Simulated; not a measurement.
# SrPtAs seen along its three axes

SrPtAs, hexagonal, space group P6₃/mmc (No. 194); a = 4.256 Å and c = 8.811 Å. Cell and atoms were relaxed with PBEsol.

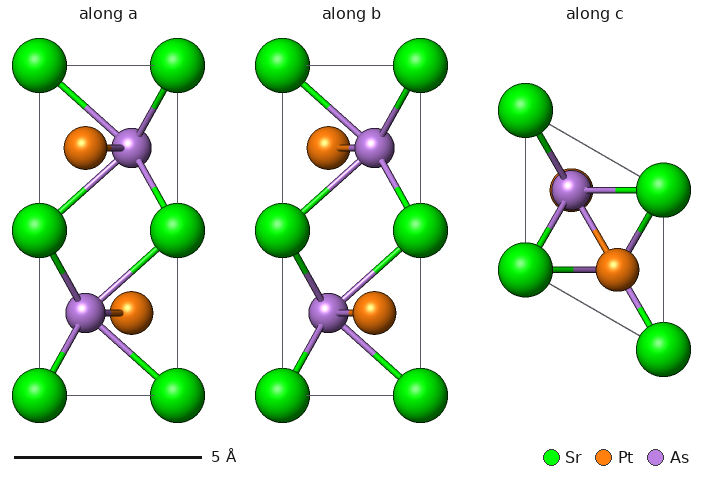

Down c the outline of the cell is a rhombus with angles of 60° and 120°, 4.26 Å on a side. The other two views show the cell's height c = 8.81 Å.

Atoms that lie behind one another merge in such a view: the 16 balls drawn show at 10 places down a, 10 places down b and 6 places down c.

Measured cost: 15 s on 4 threads of Arm Neoverse N1, shared host (cell relaxation, PBEsol, SrAsPt, 6 atoms, k-mesh 6×6×3, cutoff 420 eV).
